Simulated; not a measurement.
A series of runs on In2O3 (R-3c).

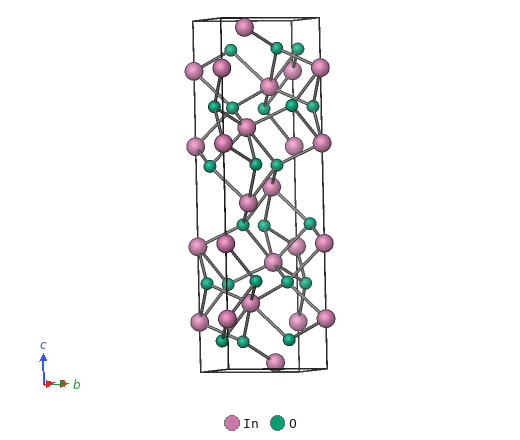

The structure (indium pink, oxygen teal). Some periodic images of atoms are drawn too.

```xyz
10
Lattice="2.7435 1.5840 4.8367 -2.7435 1.5840 4.8367 0.0000 -3.1679 4.8367" Properties=species:S:1:pos:R:3 pbc="T T T"
In    0.0000    0.0000    5.1846
In    0.0000    0.0000    2.0704
In    0.0000    0.0000    9.3254
In    0.0000    0.0000   12.4396
O    -1.1084    1.5840    8.4642
O    -0.8176   -1.7519    8.4642
O     1.9259    0.1679    8.4642
O     1.1084   -1.5840    6.0458
O     0.8176    1.7519    6.0458
O    -1.9259   -0.1679    6.0458
```

The cell and positions come from the Crystallography Open Database and are kept as given unless a step says otherwise. This is not the form that In2O3 usually takes at ambient conditions. PAW set soft_2, made with PBE.

Gaps on one mesh (4×4×4 mesh, 526 empty bands, screening to 150 eV) as the start is changed. Program: an electronic-structure code.

```tsv
run	U (eV)	start gap (eV)	G0W0 gap (eV)
LDA	0	1.184	2.419
LDA+U(In-d,4)	4	1.231	2.451
LDA+U(In-d,10)	10	1.280	2.502
```

Question: Fit the last column against U by a straight line and predict the withheld run, LDA+U(In-d,3) (U = 3). How good is the prediction?

Least squares: the means are x = 4.667 and y = 2.457 eV; Σ(x − x̄)(y − ȳ) = 0.423 and Σ(x − x̄)² = 50.67, so the slope is 0.008348.

G0W0: 2.419 +0.00835 x eV, with an r.m.s. residual of 0.001 eV. It predicts 2.444 eV; the run gave 2.442 eV, a miss of −0.002 eV, 2 % of the range of the series. The prediction is good.

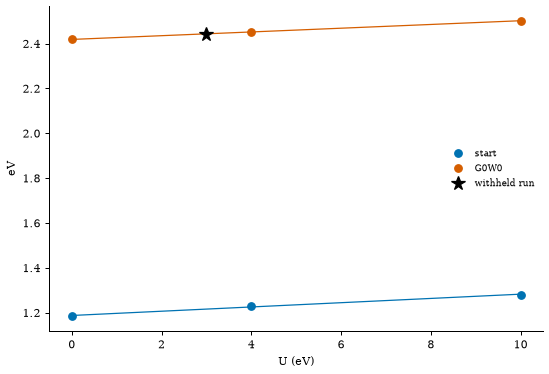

The fit and the withheld run.

The slopes are 0.010 (start) and 0.008 (G0W0) eV per unit.

Limits: not at the basis limit; no spin-orbit coupling.

Wall times in the study that this comes from, which may hold more runs than are used here (G0W0, In2O3, 10 atoms, k-mesh 4×4×4, cutoff 420 eV, 526 empty bands, screening cutoff 150 eV, contour deformation), all on 1 × NVIDIA H100 80GB HBM3 (shared by up to 6 runs) with 3 threads of AMD EPYC 7R13 (Zen 3), shared host:

| level | runs | wall time |
| --- | --- | --- |
| LDA | 1 | 2 min |
| LDA+U | 3 | 88 s to 1.9 min each |

[Paths, hosts, dates, memory and timing lines, banners, echoed tables and standing remarks are left out of the program output.]

[Logs are printed without paths, hosts, clocks, repeated set-up lines and the standing remarks that a program may print on its own settings, such as how far it seeks lower states.]

[Runs of the session that timed out or met a known fault of the program may be left out.]

[Cells called generated may have been cut or substituted from an entry of the Crystallography Open Database or the Materials Project.]

[Hosts, paths, dates, database ids (printed as entryN), source tags and the programs' standing remarks are cut or masked in the printed files.]
